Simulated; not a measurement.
**Single-point calculation of Al5Ga4N7 (charge −2)**

System: Al5Ga4N7 (defect cell, 16 atoms in the cell, total charge −2).
Method: DFT, PBE, plane waves, PAW, no spin polarisation.

The structure derives from a Materials Project entry. Figures and captions count atoms from 1; the log counts them from 0 in places.

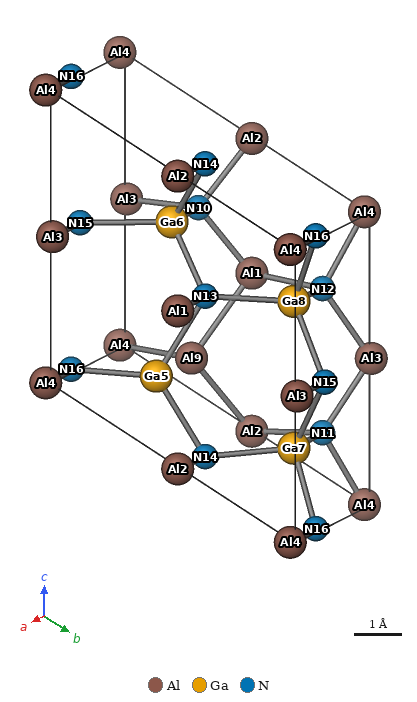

Figure 1. The input geometry (ball-and-stick view of the cell of the calculation, seen slightly off an axis; atoms are numbered from 1 in the order of the input). An atom can appear more than once, as a periodic image.

Results in brief

```tsv
quantity	value
outcome	converged
electrons treated	104
free energy	−20489.7764 eV
Fermi energy	11.909 eV
gap on the k-point mesh	none (metallic)
largest force (length of the vector)	0.009 eV/Å
hardware	4 threads of Intel Xeon @ 2.50GHz (Skylake/Cascade Lake), 189 GiB of memory available, shared host
wall time	9.1 s (CPU time 31 s)
peak memory	0.6 GiB
```

Remarks

Settings chosen away from the usual ones: basis.xc_grid set to 1 (from 2). The cell is charged and computed with a neutralising background, so its energy and pressure depend on the cell and aren't those of a real crystal.

Input file
```yaml
crystal:
  lattice:
    - [0.0, 0.0, 5.1427755772]
    - [6.3444416077, -1.0e-10, 0.0]
    - [-3.1722208038, 5.4944476052, 0.0]
  atoms:
    - { symbol: Al, position: [0.9809852005, 0.5132727674, 0.5265455347] }
    - { symbol: Al, position: [0.9809852005, 0.5132727674, -0.0132727674] }
    - { symbol: Al, position: [0.9763707149, 0.0, 0.5] }
    - { symbol: Al, position: [0.9809852005, -0.0265455347, -0.0132727674] }
    - { symbol: Ga, position: [0.6767460378, 0.3333333333, 0.1666666667] }
    - { symbol: Ga, position: [0.4685353047, 0.334253114, 0.667126557] }
    - { symbol: Ga, position: [0.4685353047, 0.832873443, 0.165746886] }
    - { symbol: Ga, position: [0.4685353047, 0.832873443, 0.667126557] }
    - { symbol: Al, position: [0.2011456258, 0.3333333333, 0.1666666667] }
    - { symbol: "N", position: [0.0920134345, 0.328309147, 0.6641545735] }
    - { symbol: "N", position: [0.0920134345, 0.8358454265, 0.171690853] }
    - { symbol: "N", position: [0.0920134345, 0.8358454265, 0.6641545735] }
    - { symbol: "N", position: [0.6203521165, 0.5159696635, 0.5319393271] }
    - { symbol: "N", position: [0.6203521165, 0.5159696635, -0.0159696635] }
    - { symbol: "N", position: [0.6056794934, 0.0, 0.5] }
    - { symbol: "N", position: [0.6203521165, -0.0319393271, -0.0159696635] }
  host:
    lattice:
      - [3.1722208039, 0.0, 0.0]
      - [-1.5861104019, 2.7472238026, 0.0]
      - [0.0, 0.0, 5.1427755772]
    atoms:
      - { symbol: Al, position: [0.0, 0.0, 0.9992953879] }
      - { symbol: Ga, position: [0.6666666667, 0.3333333333, 0.4972710442] }
      - { symbol: "N", position: [0.6666666667, 0.3333333333, 0.1116634289] }
      - { symbol: "N", position: [0.0, 0.0, 0.628170149] }
total_charge: -2
basis:
  ecutwfc: 420
  xc_grid: 1
kpoints:
  mp_grid: { grid: [4, 4, 4], shift: [0.0, 0.0, 0.0] }
hamiltonian:
  xc: pbe
scf:
  occupations: { method: gaussian, width: 0.01 }
output:
  forces: true
  eigenvalues: true
```

Command:
```bash
dft run input.yaml --threads 4 --pin off --max-ram 10240MiB --backend cpu --events-out ev --progress --plain --runs-dir out
```

The program's output
```
Engine: dft, x86_64-unknown-linux-gnu
Pseudopotentials: kind: paw
Pseudopotential: Al, paw, valence charge 3, recommended cutoff 420 eV (normal), Al.paw
Pseudopotential: Ga, paw, valence charge 13, recommended cutoff 420 eV (normal), Ga.paw
Pseudopotential: N, paw, valence charge 5, recommended cutoff 420 eV (normal), N.paw
Functional definition: PBE
  parameter kappa = 0.804
  parameter beta = 0.06672455060314922
  exchange = pbe_x(kappa = kappa, mu = beta*pi^2/3)
  correlation = pbe_c(beta = beta)
Crystal: 16 atoms, lattice volume = 179.273 Å³
Basis set: ecut = 420 eV, 3533 PW (Γ)
Bands: 68, of which v1, the nominal top of the filled ones, is band 52 counted from 1 (51 counted from 0)
Symmetry: 6 space group operations
Space group: P3m1 (ITA 156), of the structure as read, at distance tolerance 5.6e-5 Å
k-points: 13 of 64 (time reversal used)
Non-local potential: Al, projectors of the file, l = 0: 2, l = 1: 2, l = 2: 1
Non-local potential: Ga, projectors of the file, l = 0: 2, l = 1: 2, l = 2: 3, l = 3: 1
Non-local potential: N, projectors of the file, l = 0: 2, l = 1: 2, l = 2: 1
PAW form: soft (Blöchl's): semilocal exchange-correlation on the pseudo side does not see the compensation charge
PAW one-centre angular grid: Al, 110 points (default); XC on 64 Gauss nodes
PAW one-centre angular grid: Ga, 590 points (default); XC on 64 Gauss nodes
PAW one-centre angular grid: N, 110 points (default); XC on 64 Gauss nodes
Initial density: superposition of atomic densities (neutral atoms scaled as one to the charged cell's electrons: chi_scale 0, normalization atom), corrected by the library's trained network
Initial wavefunctions: pseudopotential atomic-orbital guess
Functional: x = pbe(κ = 0.804, μ = 0.2195149727645171), c = pbe(β = 0.06672455060314922)
SCF iter   1: F=—  HF=-20494.608474 eV  |F-HF|=—  |Δ(HF+E_count)|=         —  Δρ=7.84e-2  dr2=1.31e1  ethr=1.77e-3  ⟨swp⟩=6.5  Hψ=3936  notcnv=0  defer=27
preconditioner: auto → Resta (q_TF=auto, 2.492 Å⁻¹)  ε∞=5.4  [insulator: Δε(μ)=0.477 eV  Ē_g=13.461 eV  σ=0.010 eV  W_gap=1.00  n_scr=46 (ndim 8)  ℏωp=28.3 eV  f_vac=0.000  D(μ)=0.00/eV (n_scr^D=0)  ε∞_Penn≈5.4]
SCF iter   2: F=—  HF=-20490.770870 eV  |F-HF|=—  |Δ(HF+E_count)|=    3.84e0  Δρ=2.03e-2  dr2=2.03e0  ethr=1.77e-3  ⟨swp⟩=3.0  Hψ=1856  notcnv=0  defer=127
SCF iter   3: F=—  HF=-20489.971428 eV  |F-HF|=—  |Δ(HF+E_count)|=   7.99e-1  Δρ=1.33e-2  dr2=6.16e-1  ethr=1.77e-3  ⟨swp⟩=2.2  Hψ=1710  notcnv=0  defer=118
SCF iter   4: F=—  HF=-20489.776851 eV  |F-HF|=—  |Δ(HF+E_count)|=   1.95e-1  Δρ=5.18e-3  dr2=5.14e-2  ethr=5.92e-4  ⟨swp⟩=3.0  Hψ=1505  notcnv=0  defer=118
SCF iter   5: F=—  HF=-20489.777315 eV  |F-HF|=—  |Δ(HF+E_count)|=   4.64e-4  Δρ=1.41e-3  dr2=3.87e-3  ethr=4.94e-5  ⟨swp⟩=3.3  Hψ=1721  notcnv=0  defer=48
automatic band count: iteration 5 solves 62 bands in place of 68: the levels show a gap, and the empty bands left out lie too high to hold charge; the band table lists the bands solved (type scf.n_extra_bands for more)
SCF iter   6: F=—  HF=-20489.776468 eV  |F-HF|=—  |Δ(HF+E_count)|=   8.47e-4  Δρ=3.40e-4  dr2=1.83e-4  ethr=3.72e-6  ⟨swp⟩=2.2  Hψ=1307  notcnv=0  defer=22
automatic band count: iteration 6 solves 60 bands in place of 62: the levels show a gap, and the empty bands left out lie too high to hold charge; the band table lists the bands solved (type scf.n_extra_bands for more)
SCF iter   7: F=—  HF=-20489.776486 eV  |F-HF|=—  |Δ(HF+E_count)|=   1.85e-5  Δρ=2.53e-4  dr2=7.83e-5  ethr=1.76e-7  ⟨swp⟩=2.0  Hψ=1510  notcnv=0  defer=22
SCF iter   8: F=—  HF=-20489.776395 eV  |F-HF|=—  |Δ(HF+E_count)|=   9.09e-5  Δρ=6.98e-5  dr2=9.95e-6  ethr=7.52e-8  ⟨swp⟩=2.0  Hψ=1409  notcnv=0  defer=22
SCF iter   9: F=—  HF=-20489.776393 eV  |F-HF|=—  |Δ(HF+E_count)|=   2.13e-6  Δρ=1.79e-5  dr2=6.82e-7  ethr=9.56e-9  ⟨swp⟩=2.0  Hψ=1418  notcnv=0  defer=22
SCF iter  10: F=-20489.776393 eV  HF=-20489.776393 eV  |F-HF|=6.70e-9  |Δ(HF+E_count)|=   7.65e-8  Δρ=3.11e-6  dr2=2.05e-8  ethr=9.62e-11  ⟨swp⟩=9.0  Hψ=3417  notcnv=0
SCF 1 converged in 10 iterations: F = -20489.776393 eV  dr2 = 2.05e-8
  greatest PAW one-centre occupation: 0.995 electrons in one spin orbital (limit 2), on the Ga atom at site 5 (counted from 0), in its partial waves of l = 2
```

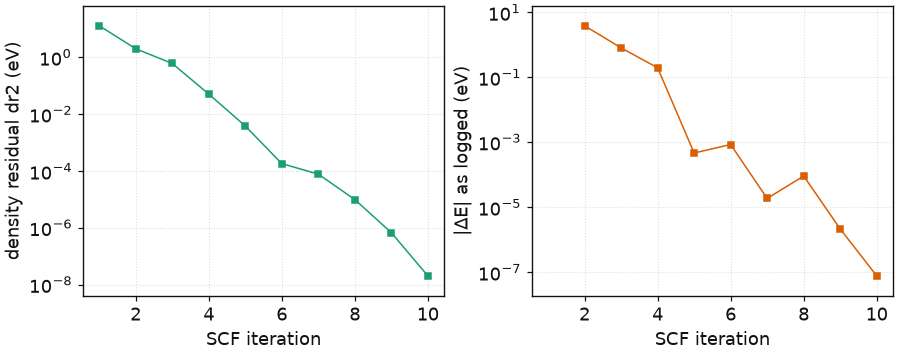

Figure 2. Convergence of the self-consistent field: density residual dr2 and size of the energy change against the SCF iteration. The residual falls at every step.

```
SCF converged after 10 iterations
Free energy (F): -20489.776393 eV
Harris-Foulkes:  -20489.776393 eV  (|F-HF|=6.70e-9)
Internal energy: -20489.776112 eV  (E = F + TS)
E sigma→0 (E₀):  -20489.776253 eV
Entropy (-TS):   -0.000281 eV (-0.018 meV/atom)
Fermi energy:    11.909428 eV
--- Per-component energies (eV) ---
  E_band       = 28.489813
  E_kinetic    = 1565.173953
  E_local      = -10186.875346  (includes V_loc(G=0)·N_el)
  E_nonlocal   = 2097.477163
  E_hartree    = 4666.590742
  E_xc         = -927.741568
  E_vxc        = -953.989368  (∫ρ·V_xc dr)
  E_paw        = -11204.158986  (= ΣΔE_a)
  E_vpaw       = -1826.478250  (= ΣTr[D̂ρ^β])
  E_aug_tail   = 0.000252  (compensation charges beyond the density's cutoff)
  E_ewald      = -6500.242320
  E_smearing   = -0.000281  (= −TS)
  E_closure    = 0.000000  (closes the sum)
  E_deformation_potential = -35.911728  (in the stress; not in F)
  Σ components = -20489.776393   (vs F -20489.776393, Δ=0.00e0)
--- Forces (eV/Å), atoms counted from 1 ---
  atom   1  Al     0.00000000     0.00329521     0.00338582
  atom   2  Al     0.00285374    -0.00164761     0.00338582
  atom   3  Al     0.00000000     0.00000000     0.00111890
  atom   4  Al    -0.00285374    -0.00164761     0.00338582
  atom   5  Ga     0.00000000    -0.00000000    -0.00056439
  atom   6  Ga    -0.00758825    -0.00438108    -0.00124059
  atom   7  Ga     0.00000000     0.00876216    -0.00124059
  atom   8  Ga     0.00758825    -0.00438108    -0.00124059
  atom   9  Al     0.00000000     0.00000000     0.00078822
  atom  10  N      0.00602420     0.00347808    -0.00273795
  atom  11  N     -0.00000000    -0.00695615    -0.00273795
  atom  12  N     -0.00602420     0.00347808    -0.00273795
  atom  13  N      0.00000000     0.00206437    -0.00331448
  atom  14  N      0.00178780    -0.00103219    -0.00331448
  atom  15  N      0.00000000     0.00000000     0.00161549
  atom  16  N     -0.00178780    -0.00103219    -0.00331448
  max |Σ_I F_I| component: 8.76e-3 eV/Å
--- Band table (eV; the first three rows and the last of 13) ---
  k-point 0: bands = ["-7.2384", "-6.3769", "-6.2224", "-6.2224", "-6.0585", "-5.7843", "-5.7843", "-5.0477", "-5.0477", "-4.9747", "-4.9664", "-4.9220", "-4.9220", "-4.8349", "-4.8349", "-4.8029", "-4.6561", "-4.6561", "-4.5414", "-4.4601", "-4.4601", "-4.1216", "-4.1216", "-3.9518", "-3.6329", "-3.1937", "-3.1937", "1.1896", "2.0104", "2.2524", "2.2524", "3.0248", "4.2432", "4.2432", "4.4943", "4.4943", "5.0772", "5.7517", "5.7517", "5.9674", "6.0853", "6.4582", "6.4582", "7.4234", "7.4234", "7.5300", "7.7440", "8.1822", "8.1822", "9.6730", "11.2754", "11.8824", "11.8824", "12.5342", "12.9994", "13.1056", "13.1056", "14.3074", "14.3074", "14.6825"]
  k-point 1: bands = ["-7.0960", "-6.4258", "-6.2622", "-6.2183", "-6.0300", "-5.8395", "-5.7879", "-5.0348", "-5.0309", "-4.9892", "-4.9539", "-4.9142", "-4.9130", "-4.8513", "-4.8303", "-4.8261", "-4.6916", "-4.6508", "-4.5428", "-4.4588", "-4.4573", "-4.3505", "-4.1663", "-3.8813", "-3.5431", "-3.3415", "-3.1593", "1.5068", "2.1596", "2.5411", "2.8036", "3.2212", "3.8260", "4.2097", "4.3354", "4.6248", "4.9473", "5.3329", "5.4844", "6.0515", "6.2823", "6.4417", "6.4758", "6.9349", "7.1526", "7.3195", "7.5911", "7.8802", "8.0417", "9.9195", "10.8838", "11.6294", "12.1850", "13.0741", "13.5453", "13.6091", "13.8514", "14.3282", "14.6586", "14.9230"]
  k-point 2: bands = ["-6.8420", "-6.6040", "-6.2915", "-6.2141", "-5.9916", "-5.9010", "-5.7915", "-5.0145", "-5.0086", "-4.9907", "-4.9359", "-4.8963", "-4.8857", "-4.8846", "-4.8624", "-4.8261", "-4.7746", "-4.6442", "-4.5800", "-4.4764", "-4.4576", "-4.4491", "-4.2074", "-3.7144", "-3.6465", "-3.4292", "-3.1291", "1.9839", "2.3402", "2.8779", "2.9793", "3.4968", "4.1408", "4.1525", "4.4682", "4.5227", "4.5863", "4.9873", "5.3281", "5.4372", "5.7600", "6.2564", "6.3716", "6.7508", "6.9430", "7.6316", "7.7942", "7.8344", "8.0334", "9.7741", "10.2978", "11.4799", "13.0071", "13.4077", "13.5880", "13.8591", "14.1649", "15.0075", "15.2679", "15.6811"]
  k-point 12: bands = ["-6.5915", "-6.3961", "-6.2742", "-6.1772", "-6.0280", "-5.8337", "-5.6776", "-5.0233", "-5.0085", "-4.9754", "-4.9496", "-4.9109", "-4.8902", "-4.8809", "-4.8435", "-4.8280", "-4.6942", "-4.6413", "-4.6093", "-4.5645", "-4.4369", "-4.4134", "-4.3351", "-4.2522", "-4.0282", "-3.7178", "-3.0827", "1.7975", "2.4789", "2.8842", "3.0575", "3.1880", "3.9356", "4.0598", "4.2917", "4.5512", "5.4363", "5.9710", "6.1127", "6.2589", "6.3046", "6.4123", "6.4811", "6.6789", "6.7982", "6.8868", "7.0747", "7.3146", "7.6247", "10.3095", "10.9410", "11.1413", "13.6074", "13.6710", "13.8573", "13.9888", "14.2846", "14.4696", "14.8062", "15.3966"]
```

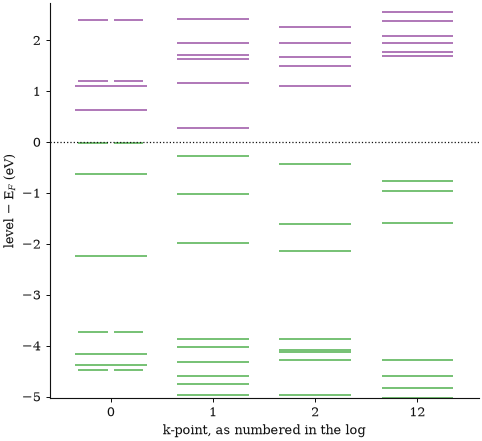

Figure 3. Kohn–Sham levels near the Fermi level (dotted) at the few k-points that the log prints; levels within 0.02 eV of each other stand side by side. The system is metallic on the full mesh.
